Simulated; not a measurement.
# C2H8SiTe: one molecule under many settings

Aim: run C2H8SiTe under a spread of inputs, and see what each costs and gives.

Computed with an electronic-structure code, Gaussian basis. Level: the settings change from run to run.

### 1 The molecule

The structure was relaxed beforehand with PBE0-D4 in a triple-zeta def2 set. Te takes a core potential in def2 sets; no spin-orbit term is included.

SMILES `C[SiH2][Te]C`, 12 atoms, charge 0, spin multiplicity 1.

Atoms are counted from 1 here; the program's logs count them from 0.

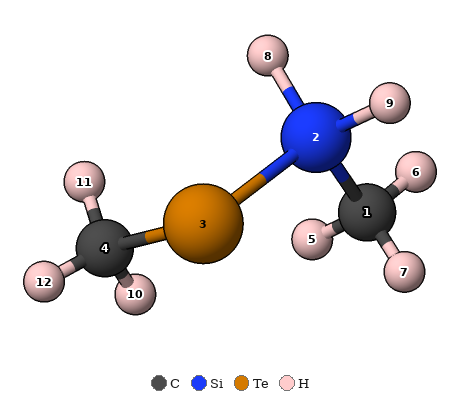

The geometry (carbon dark grey, silicon blue, tellurium orange, hydrogen pink); atoms are numbered from 1 in the order of the file.

### 2 BHLYP/x2c-TZVPPall

Set apart from the defaults: coordinates scaled by 1.25, a grid of angular degree 23, D3(BJ) dispersion.

File in.yaml:

```yaml
crystal:
  periodic: [false, false, false]
  atoms:
    - {symbol: C, position_ang: [-1.196022, 1.957172, 0.017525]}
    - {symbol: Si, position_ang: [-0.572628, 0.329758, 1.575286]}
    - {symbol: Te, position_ang: [2.248083, -0.856889, 1.013189]}
    - {symbol: C, position_ang: [1.542949, -1.949591, -1.341121]}
    - {symbol: H, position_ang: [-1.228438, 1.433162, -1.242801]}
    - {symbol: H, position_ang: [-2.441175, 2.441347, 0.306885]}
    - {symbol: H, position_ang: [-0.309900, 2.994570, 0.025815]}
    - {symbol: H, position_ang: [-1.824562, -1.048073, 1.572966]}
    - {symbol: H, position_ang: [-0.467077, 1.045441, 3.287754]}
    - {symbol: H, position_ang: [1.241186, -0.972732, -2.236343]}
    - {symbol: H, position_ang: [0.485819, -2.784268, -1.156896]}
    - {symbol: H, position_ang: [2.617892, -2.658769, -1.779759]}
basis:
  gaussian: {orbitals: x2c-TZVPPall, final_grid: {core_spheres: 8, valence_spheres: 7, degree: 23}}
hamiltonian: {xc: {name: BHLYP}, dispersion: d3bj}
```

Command:

```sh
> dft run in.yaml --threads 4 --pin off --events-out ev --progress --plain --max-ram 10444MiB
```

The log of the run:

```text
Functional definition: BHLYP
  name "BHLYP"
  cite "Becke, J. Chem. Phys. 98, 1372 (1993) doi:10.1063/1.464304"
  cite "Becke, Phys. Rev. A 38, 3098 (1988) doi:10.1103/PhysRevA.38.3098"
  cite "Lee, Yang & Parr, Phys. Rev. B 37, 785 (1988) doi:10.1103/PhysRevB.37.785"
  parameter a = 0.5
  exchange = (1 - a)*b88_x + a*exact_x
  correlation = lyp_c
1919 factors; their error is unknown
mean field evaluation 1: about -194956.7463 eV, gradient 3.6e1 eV
mean field evaluation 2: about -194953.2812 eV, gradient 4.8e1 eV
mean field evaluation 4: about -194960.4508 eV, gradient 3.1e0 eV
mean field evaluation 8: about -194960.4753 eV, gradient 6.0e-2 eV
mean field evaluation 16: about -194961.1388 eV, gradient 2.3e-4 eV
mean field -194961.13878902 eV, -7164.6897010901 hartree, gradient 4.0e-5 eV, S^2 0.000000; 0 other end points of the search recorded, 0 dependent functions left out
reference -194961.13898235 eV, -7164.6897081951 hartree; 43, 43 occupied and 233, 233 virtual orbitals, 1919 factors
Total energy: -194961.57633202 eV, -7164.7057804991 hartree
Relativity: scalar
```

Wall time 1.9 s (4 threads of Intel Xeon 6975P-C, shared host); peak memory 0.68 GiB.

### 3 r2SCAN50/def2-mTZVP

Options: charge +1, multiplicity 2, density fitting with def2-universal-jkfit, D4 dispersion, the search for lower states set to light.

File in.yaml:

```yaml
crystal:
  periodic: [false, false, false]
  atoms:
    - {symbol: C, position_ang: [-0.956817, 1.565738, 0.014020]}
    - {symbol: Si, position_ang: [-0.458103, 0.263806, 1.260229]}
    - {symbol: Te, position_ang: [1.798466, -0.685511, 0.810551]}
    - {symbol: C, position_ang: [1.234359, -1.559673, -1.072897]}
    - {symbol: H, position_ang: [-0.982751, 1.146530, -0.994241]}
    - {symbol: H, position_ang: [-1.952940, 1.953078, 0.245508]}
    - {symbol: H, position_ang: [-0.247920, 2.395656, 0.020652]}
    - {symbol: H, position_ang: [-1.459650, -0.838459, 1.258373]}
    - {symbol: H, position_ang: [-0.373662, 0.836352, 2.630203]}
    - {symbol: H, position_ang: [0.992949, -0.778186, -1.789074]}
    - {symbol: H, position_ang: [0.388655, -2.227415, -0.925517]}
    - {symbol: H, position_ang: [2.094314, -2.127015, -1.423808]}
basis:
  gaussian: {orbitals: def2-mTZVP, fitting: {mean_field: def2-universal-jkfit}}
total_charge: 1
magnetization: {spin_polarized: true, initial_magnetization: 1}
hamiltonian: {xc: {name: r2SCAN50}, dispersion: d4}
scf: {lower_state_search: light}
output: {forces: true}
```

Launched as before.

The log of the run:

```text
Functional definition: r2SCAN50
  name "r2SCAN50"
  cite "Bursch, Neugebauer, Ehlert & Grimme, J. Chem. Phys. 156, 134105 (2022) doi:10.1063/5.0086040"
  cite "Furness, Kaplan, Ning, Perdew & Sun, J. Phys. Chem. Lett. 11, 8208 (2020) doi:10.1021/acs.jpclett.0c02405"
  cite "Furness, Kaplan, Ning, Perdew & Sun, J. Phys. Chem. Lett. 11, 9248 (2020) doi:10.1021/acs.jpclett.0c03077"
  parent r2scan
  parameter a = 0.5
  parameter k0 = 0.174
  parameter k1 = 0.065
  parameter a1 = 4.9479
  exchange = (1 - a)*r2scan_x(k0 = k0, k1 = k1, a1 = a1) + a*exact_x
  correlation = r2scan_c
640 factors; integrals over basis functions are off by at most 6.0e-1 eV
mean field evaluation 1: about -17356.8181 eV, gradient 4.7e1 eV
mean field evaluation 2: about -17353.6664 eV, gradient 4.8e1 eV
mean field evaluation 4: about -17367.4947 eV, gradient 2.0e0 eV
mean field evaluation 8: about -17367.5276 eV, gradient 9.8e-2 eV
mean field evaluation 16: about -17367.5278 eV, gradient 6.1e-4 eV
mean field -17367.52778480 eV, -638.2448739582 hartree, gradient 6.7e-5 eV, S^2 0.757748; 0 other end points of the search recorded, 0 dependent functions left out
the calculation of the forces begins
reference -17367.52779487 eV, -638.2448743284 hartree; 29, 28 occupied and 91, 92 virtual orbitals, 640 factors
Total energy: -17367.61003198 eV, -638.2478964862 hartree
Atom 0 at    -0.956817     1.565738     0.014020 Å, force     0.632373    -0.146859    -0.320542 eV/Å
Atom 1 at    -0.458103     0.263806     1.260229 Å, force    -2.038591     0.967825     0.665193 eV/Å
Atom 2 at     1.798466    -0.685511     0.810551 Å, force     0.357752    -0.481186    -0.644250 eV/Å
Atom 3 at     1.234359    -1.559673    -1.072897 Å, force     0.332022    -0.267523    -0.105029 eV/Å
Atom 4 at    -0.982751     1.146530    -0.994241 Å, force    -0.085857     0.222694     0.249558 eV/Å
Atom 5 at    -1.952940     1.953078     0.245508 Å, force     0.343073    -0.215849     0.059832 eV/Å
Atom 6 at    -0.247920     2.395656     0.020652 Å, force    -0.318305    -0.132532    -0.055590 eV/Å
Atom 7 at    -1.459650    -0.838459     1.258373 Å, force     0.579626    -0.085646    -0.056155 eV/Å
Atom 8 at    -0.373662     0.836352     2.630203 Å, force     0.268820    -0.253494    -0.299737 eV/Å
Atom 9 at     0.992949    -0.778186    -1.789074 Å, force     0.027856    -0.075676     0.300342 eV/Å
Atom 10 at     0.388655    -2.227415    -0.925517 Å, force     0.163661     0.265706     0.084685 eV/Å
Atom 11 at     2.094314    -2.127015    -1.423808 Å, force    -0.262429     0.202539     0.121693 eV/Å
Dipole moment:    -0.096305    -0.080206    -0.297446 e Å
```

It took 2.2 s on 4 threads of Intel Xeon 6975P-C, shared host; peak memory 0.36 GiB.

Largest force 2.353 eV/Å, ⟨S²⟩ 0.758.

### 4 B97M-V/x2c-TZVPPall

Set apart from the defaults: charge +1, multiplicity 2, atoms shaken by 0.08 Å, a point charge of 1.00 e beside it.

File in.yaml:

```yaml
crystal:
  periodic: [false, false, false]
  atoms:
    - {symbol: C, position_ang: [-0.944382, 1.442394, 0.042388]}
    - {symbol: Si, position_ang: [-0.465405, 0.398848, 1.234445]}
    - {symbol: Te, position_ang: [1.773989, -0.598349, 0.951430]}
    - {symbol: C, position_ang: [1.264239, -1.446226, -1.128715]}
    - {symbol: H, position_ang: [-1.039205, 1.208367, -1.016585]}
    - {symbol: H, position_ang: [-1.878672, 2.048767, 0.258193]}
    - {symbol: H, position_ang: [-0.219906, 2.392820, 0.002937]}
    - {symbol: H, position_ang: [-1.476575, -0.810928, 1.221609]}
    - {symbol: H, position_ang: [-0.313830, 0.815846, 2.656375]}
    - {symbol: H, position_ang: [1.045852, -0.683653, -1.989174]}
    - {symbol: H, position_ang: [0.351354, -2.469142, -1.022170]}
    - {symbol: H, position_ang: [2.168175, -2.109987, -1.401600]}
basis:
  gaussian: {orbitals: x2c-TZVPPall, point_charges: [{charge: 1.00, position_ang: [4.747, 0.559, -0.121]}]}
total_charge: 1
magnetization: {spin_polarized: true, initial_magnetization: 1}
hamiltonian: {xc: {name: B97M-V}}
output: {forces: true}
```

The command is unchanged.

The log of the run:

```text
Functional definition: B97M-V
  name "B97M-V"
  cite "Mardirossian & Head-Gordon, J. Chem. Phys. 142, 074111 (2015) doi:10.1063/1.4907719"
  cite "Becke, J. Chem. Phys. 107, 8554 (1997) doi:10.1063/1.475007"
  cite "Vydrov & Van Voorhis, J. Chem. Phys. 133, 244103 (2010) doi:10.1063/1.3521275"
  # Of w^i u^j: cxij and so on, Table III.
  parameter cx00 = 1.000
  parameter cx01 = 1.308
  parameter cx02 = 1.901
  parameter cx10 = 0.416
  parameter cx11 = 3.070
  parameter css00 = 1.000
  parameter css02 = -1.855
  parameter css10 = -5.668
  parameter css32 = -20.497
  parameter css42 = -20.364
  parameter cos00 = 1.000
  parameter cos01 = 1.573
  parameter cos03 = -6.298
  parameter cos10 = 2.535
  parameter cos32 = -6.427
  parameter b = 6.0
  parameter c = 0.01
  gx(w, u) = cx00 + cx01*u + cx02*u^2 + (cx10 + cx11*u)*w
  gss(w, u) = css00 + css02*u^2 + css10*w + (css32*w^3 + css42*w^4)*u^2
  gos(w, u) = cos00 + cos01*u + cos03*u^3 + cos10*w + cos32*w^3*u^2
  exchange = spin_sum(e_x_unif_s*gx(b97_w, b97_u_x))
  correlation = spin_sum(e_c_pw_mod_same_spin*gss(b97_w, b97_u_same))
      + integral(e_c_pw_mod_opposite_spin*gos(b97_w_opposite, b97_u_opposite)) + vv10(b, c)
1635 factors; their error is unknown
mean field evaluation 1: about -194904.9005 eV, gradient 6.4e1 eV
mean field evaluation 2: about -194849.0678 eV, gradient 1.0e2 eV
mean field evaluation 4: about -194923.7401 eV, gradient 1.5e1 eV
mean field evaluation 8: about -194925.5882 eV, gradient 4.4e-1 eV
mean field evaluation 16: about -194925.5603 eV, gradient 2.6e-3 eV
mean field -194925.56031676 eV, -7163.3822163508 hartree, gradient 8.7e-5 eV, S^2 0.755086; 2 other end points of the search recorded, 0 dependent functions left out
the calculation of the forces begins
reference -194925.56038199 eV, -7163.3822187479 hartree; 43, 42 occupied and 233, 234 virtual orbitals, 1635 factors
Total energy: -194925.56038199 eV, -7163.3822187479 hartree
Relativity: scalar
Atom 0 at    -0.944382     1.442394     0.042388 Å, force    -0.389218     7.465809    -4.269172 eV/Å
Atom 1 at    -0.465405     0.398848     1.234445 Å, force    -1.472046    -3.743838     4.429199 eV/Å
Atom 2 at     1.773989    -0.598349     0.951430 Å, force     0.015976    -1.202452    -2.140066 eV/Å
Atom 3 at     1.264239    -1.446226    -1.128715 Å, force    -0.623586    -3.384572    -0.766393 eV/Å
Atom 4 at    -1.039205     1.208367    -1.016585 Å, force     0.020801    -0.555488     0.297050 eV/Å
Atom 5 at    -1.878672     2.048767     0.258193 Å, force     0.710900    -1.218109     0.194874 eV/Å
Atom 6 at    -0.219906     2.392820     0.002937 Å, force    -1.143961    -1.961302     0.124166 eV/Å
Atom 7 at    -1.476575    -0.810928     1.221609 Å, force     1.181215     0.461692     0.139142 eV/Å
Atom 8 at    -0.313830     0.815846     2.656375 Å, force     0.004732     0.225467    -0.380564 eV/Å
Atom 9 at     1.045852    -0.683653    -1.989174 Å, force     0.157347    -1.367405     2.070867 eV/Å
Atom 10 at     0.351354    -2.469142    -1.022170 Å, force     2.452441     3.743560    -0.095953 eV/Å
Atom 11 at     2.168175    -2.109987    -1.401600 Å, force    -1.257629     1.468710     0.399968 eV/Å
Dipole moment:    -0.902597     0.078710    -0.348817 e Å
```

Wall time 13 s (4 threads of Intel Xeon 6975P-C, shared host); peak memory 0.76 GiB.

Largest force 8.609 eV/Å, ⟨S²⟩ 0.755.

### 5 r2SCAN0/def2-mTZVP

This run has unrestricted orbitals.

File in.yaml:

```yaml
crystal:
  periodic: [false, false, false]
  atoms:
    - {symbol: C, position_ang: [-0.956817, 1.565738, 0.014020]}
    - {symbol: Si, position_ang: [-0.458103, 0.263806, 1.260229]}
    - {symbol: Te, position_ang: [1.798466, -0.685511, 0.810551]}
    - {symbol: C, position_ang: [1.234359, -1.559673, -1.072897]}
    - {symbol: H, position_ang: [-0.982751, 1.146530, -0.994241]}
    - {symbol: H, position_ang: [-1.952940, 1.953078, 0.245508]}
    - {symbol: H, position_ang: [-0.247920, 2.395656, 0.020652]}
    - {symbol: H, position_ang: [-1.459650, -0.838459, 1.258373]}
    - {symbol: H, position_ang: [-0.373662, 0.836352, 2.630203]}
    - {symbol: H, position_ang: [0.992949, -0.778186, -1.789074]}
    - {symbol: H, position_ang: [0.388655, -2.227415, -0.925517]}
    - {symbol: H, position_ang: [2.094314, -2.127015, -1.423808]}
basis:
  gaussian: {orbitals: def2-mTZVP}
magnetization: {spin_polarized: true, initial_magnetization: 0}
hamiltonian: {xc: {name: r2SCAN0}}
output: {forces: true}
```

Same command.

The log of the run:

```text
Functional definition: r2SCAN0
  name "r2SCAN0"
  cite "Bursch, Neugebauer, Ehlert & Grimme, J. Chem. Phys. 156, 134105 (2022) doi:10.1063/5.0086040"
  cite "Furness, Kaplan, Ning, Perdew & Sun, J. Phys. Chem. Lett. 11, 8208 (2020) doi:10.1021/acs.jpclett.0c02405"
  cite "Furness, Kaplan, Ning, Perdew & Sun, J. Phys. Chem. Lett. 11, 9248 (2020) doi:10.1021/acs.jpclett.0c03077"
  parent r2scan
  parameter a = 0.25
  parameter k0 = 0.174
  parameter k1 = 0.065
  parameter a1 = 4.9479
  exchange = (1 - a)*r2scan_x(k0 = k0, k1 = k1, a1 = a1) + a*exact_x
  correlation = r2scan_c
1239 factors; integrals over basis functions are off by at most 1.1e-3 eV
mean field evaluation 1: about -17367.9311 eV, gradient 4.3e1 eV
mean field evaluation 2: about -17363.6662 eV, gradient 4.8e1 eV
mean field evaluation 4: about -17376.3165 eV, gradient 2.2e0 eV
mean field evaluation 8: about -17376.3933 eV, gradient 1.1e-1 eV
mean field evaluation 16: about -17376.3933 eV, gradient 6.1e-5 eV
mean field -17376.39332210 eV, -638.5706764446 hartree, gradient 6.1e-5 eV, S^2 0.000000; 0 other end points of the search recorded, 0 dependent functions left out
the calculation of the forces begins
reference -17376.39333545 eV, -638.5706769355 hartree; 29, 29 occupied and 91, 91 virtual orbitals, 1239 factors
Total energy: -17376.39333545 eV, -638.5706769355 hartree
Atom 0 at    -0.956817     1.565738     0.014020 Å, force    -0.010724     0.018903    -0.020685 eV/Å
Atom 1 at    -0.458103     0.263806     1.260229 Å, force    -0.095992    -0.016011     0.095117 eV/Å
Atom 2 at     1.798466    -0.685511     0.810551 Å, force     0.081806     0.005000     0.051799 eV/Å
Atom 3 at     1.234359    -1.559673    -1.072897 Å, force    -0.036556    -0.060593    -0.124061 eV/Å
Atom 4 at    -0.982751     1.146530    -0.994241 Å, force    -0.012557     0.104968     0.116577 eV/Å
Atom 5 at    -1.952940     1.953078     0.245508 Å, force     0.136479    -0.020470    -0.068777 eV/Å
Atom 6 at    -0.247920     2.395656     0.020652 Å, force    -0.125368    -0.091704    -0.033306 eV/Å
Atom 7 at    -1.459650    -0.838459     1.258373 Å, force     0.054934     0.070626     0.004825 eV/Å
Atom 8 at    -0.373662     0.836352     2.630203 Å, force    -0.012112    -0.038183    -0.085180 eV/Å
Atom 9 at     0.992949    -0.778186    -1.789074 Å, force     0.037460    -0.144635     0.091040 eV/Å
Atom 10 at     0.388655    -2.227415    -0.925517 Å, force     0.134180     0.095111    -0.051295 eV/Å
Atom 11 at     2.094314    -2.127015    -1.423808 Å, force    -0.151549     0.076991     0.023946 eV/Å
Dipole moment:    -0.199550     0.055088    -0.287406 e Å
```

Run time: 2.5 s. Hardware: 4 threads of Intel Xeon 6975P-C, shared host; peak memory 0.47 GiB.

Largest force 0.175 eV/Å, dipole 1.70 D, ⟨S²⟩ 0.000.

### 6 r2SCAN50/def2-SVP

This run has D3(BJ) with three-body dispersion.

Changes to in.yaml since step 5:

```diff
@@ -16,5 +16,3 @@
 basis:
-  gaussian: {orbitals: def2-mTZVP}
-magnetization: {spin_polarized: true, initial_magnetization: 0}
-hamiltonian: {xc: {name: r2SCAN0}}
-output: {forces: true}
+  gaussian: {orbitals: def2-SVP}
+hamiltonian: {xc: {name: r2SCAN50}, dispersion: d3bjatm}
```

Launched as before.

The log of the run:

```text
Functional definition: r2SCAN50
  name "r2SCAN50"
  cite "Bursch, Neugebauer, Ehlert & Grimme, J. Chem. Phys. 156, 134105 (2022) doi:10.1063/5.0086040"
  cite "Furness, Kaplan, Ning, Perdew & Sun, J. Phys. Chem. Lett. 11, 8208 (2020) doi:10.1021/acs.jpclett.0c02405"
  cite "Furness, Kaplan, Ning, Perdew & Sun, J. Phys. Chem. Lett. 11, 9248 (2020) doi:10.1021/acs.jpclett.0c03077"
  parent r2scan
  parameter a = 0.5
  parameter k0 = 0.174
  parameter k1 = 0.065
  parameter a1 = 4.9479
  exchange = (1 - a)*r2scan_x(k0 = k0, k1 = k1, a1 = a1) + a*exact_x
  correlation = r2scan_c
1207 factors; integrals over basis functions are off by at most 1.3e-3 eV
mean field evaluation 1: about -17366.6487 eV, gradient 3.9e1 eV
mean field evaluation 2: about -17367.3969 eV, gradient 3.4e1 eV
mean field evaluation 4: about -17370.4031 eV, gradient 1.2e0 eV
mean field evaluation 8: about -17370.7056 eV, gradient 1.3e-1 eV
mean field evaluation 16: about -17370.7057 eV, gradient 7.8e-5 eV
mean field -17370.70573903 eV, -638.3616616221 hartree, gradient 7.8e-5 eV, S^2 0.000000; 0 other end points of the search recorded, 0 dependent functions left out
reference -17370.70574522 eV, -638.3616618495 hartree; 29, 29 occupied and 83, 83 virtual orbitals, 1207 factors
Total energy: -17370.82122779 eV, -638.3659057557 hartree
```

Run time: 1.3 s. Hardware: 4 threads of Intel Xeon 6975P-C, shared host; peak memory 0.28 GiB.

### 7 PBE/def2-SVP

This run has a grid of angular degree 47, finite nuclei, D4 dispersion, high accuracy, the search for lower states set to off.

Changes to in.yaml since step 6:

```diff
@@ -16,3 +16,6 @@
 basis:
-  gaussian: {orbitals: def2-SVP}
-hamiltonian: {xc: {name: r2SCAN50}, dispersion: d3bjatm}
+  gaussian: {orbitals: def2-SVP, final_grid: {core_spheres: 20, valence_spheres: 16, degree: 47}, nuclear_model: gaussian}
+hamiltonian: {xc: {name: PBE}, dispersion: d4}
+accuracy: high
+scf: {lower_state_search: off}
+output: {forces: true}
```

Launched as before.

The log of the run:

```text
Functional definition: PBE
  name "PBE"
  cite "Perdew, Burke & Ernzerhof, Phys. Rev. Lett. 77, 3865 (1996) doi:10.1103/PhysRevLett.77.3865"
  parent pbe
  parameter kappa = 0.804
  parameter beta = 0.06672455060314922
  exchange = pbe_x(kappa = kappa, mu = beta*pi^2/3)
  correlation = pbe_c(beta = beta)
these checks for a lower state are left out or cut short: stability, starts, cluster_reference, orbital_swaps, neighbouring_geometries, increment
2744 factors; integrals over basis functions are off by at most 1.0e-8 eV
mean field evaluation 1: about -17351.0229 eV, gradient 7.2e1 eV
mean field evaluation 2: about -17325.7808 eV, gradient 1.1e2 eV
mean field evaluation 4: about -17363.9395 eV, gradient 7.5e0 eV
mean field evaluation 8: about -17364.1084 eV, gradient 4.3e-1 eV
mean field evaluation 16: about -17364.1091 eV, gradient 9.2e-5 eV
mean field -17364.10907093 eV, -638.1192385407 hartree, gradient 1.4e-8 eV, S^2 0.000000; 0 other end points of the search recorded, 0 dependent functions left out
the calculation of the forces begins
reference -17364.10907452 eV, -638.1192386728 hartree; 29, 29 occupied and 83, 83 virtual orbitals, 2744 factors
Total energy: -17364.39462358 eV, -638.1297324073 hartree
Atom 0 at    -0.956817     1.565738     0.014020 Å, force     0.041608    -0.126640     0.136998 eV/Å
Atom 1 at    -0.458103     0.263806     1.260229 Å, force     0.028248    -0.044973    -0.019567 eV/Å
Atom 2 at     1.798466    -0.685511     0.810551 Å, force     0.468231     0.095957     0.434074 eV/Å
Atom 3 at     1.234359    -1.559673    -1.072897 Å, force    -0.012380     0.067631     0.106695 eV/Å
Atom 4 at    -0.982751     1.146530    -0.994241 Å, force    -0.014515    -0.209387    -0.511908 eV/Å
Atom 5 at    -1.952940     1.953078     0.245508 Å, force    -0.502533     0.195865     0.111020 eV/Å
Atom 6 at    -0.247920     2.395656     0.020652 Å, force     0.361501     0.422065     0.001506 eV/Å
Atom 7 at    -1.459650    -0.838459     1.258373 Å, force    -0.238495    -0.245079     0.008839 eV/Å
Atom 8 at    -0.373662     0.836352     2.630203 Å, force     0.021208     0.122585     0.308611 eV/Å
Atom 9 at     0.992949    -0.778186    -1.789074 Å, force    -0.141049     0.409481    -0.419802 eV/Å
Atom 10 at     0.388655    -2.227415    -0.925517 Å, force    -0.465706    -0.377031     0.048714 eV/Å
Atom 11 at     2.094314    -2.127015    -1.423808 Å, force     0.453883    -0.310474    -0.205180 eV/Å
Dipole moment:    -0.177865     0.063825    -0.279074 e Å
Checks for a lower state left out: stability, starts, cluster_reference, orbital_swaps, neighbouring_geometries, increment
```

Run time: 2 s. Hardware: 4 threads of Intel Xeon 6975P-C, shared host; peak memory 0.32 GiB.

Largest force 0.646 eV/Å, dipole 1.62 D.

### 8 LC-wPBE/x2c-TZVPPall

Options: multiplicity 3.

Changes to in.yaml since step 7:

```diff
@@ -16,6 +16,4 @@
 basis:
-  gaussian: {orbitals: def2-SVP, final_grid: {core_spheres: 20, valence_spheres: 16, degree: 47}, nuclear_model: gaussian}
-hamiltonian: {xc: {name: PBE}, dispersion: d4}
-accuracy: high
-scf: {lower_state_search: off}
-output: {forces: true}
+  gaussian: {orbitals: x2c-TZVPPall}
+magnetization: {spin_polarized: true, initial_magnetization: 2}
+hamiltonian: {xc: {name: LC-wPBE}}
```

Launched as before.

The log of the run:

```text
Functional definition: LC-wPBE
  name "LC-wPBE"
  cite "Vydrov & Scuseria, J. Chem. Phys. 125, 234109 (2006) doi:10.1063/1.2409292"
  cite "Heyd & Scuseria, J. Chem. Phys. 120, 7274 (2004) doi:10.1063/1.1668634"
  cite "Ernzerhof & Perdew, J. Chem. Phys. 109, 3313 (1998) doi:10.1063/1.476928"
  cite "Perdew, Burke & Ernzerhof, Phys. Rev. Lett. 77, 3865 (1996) doi:10.1103/PhysRevLett.77.3865"
  parent pbe
  parameter omega = 0.4/bohr
  exchange = pbe_x_sr(omega) + exact_x_lr(omega)
  correlation = pbe_c
1635 factors; their error is unknown
491 factors; integrals over basis functions are off by at most 2.4e-5 eV
mean field evaluation 1: about -194947.1578 eV, gradient 3.5e1 eV
mean field evaluation 2: about -194949.4320 eV, gradient 2.8e1 eV
mean field evaluation 4: about -194952.9525 eV, gradient 1.6e0 eV
mean field evaluation 8: about -194952.9794 eV, gradient 2.5e-1 eV
mean field evaluation 16: about -194952.9516 eV, gradient 7.0e-3 eV
mean field evaluation 32: about -194952.9516 eV, gradient 2.1e-5 eV
mean field -194952.95163765 eV, -7164.3888288271 hartree, gradient 2.1e-5 eV, S^2 2.014239; 4 other end points of the search recorded, 0 dependent functions left out
reference -194952.95163766 eV, -7164.3888288274 hartree; 44, 42 occupied and 232, 234 virtual orbitals, 1635 factors
Total energy: -194952.95163766 eV, -7164.3888288274 hartree
Relativity: scalar
```

Wall time 7.5 s (4 threads of Intel Xeon 6975P-C, shared host); peak memory 0.81 GiB.

⟨S²⟩ 2.014.

(Continued in part 2 of 2.)
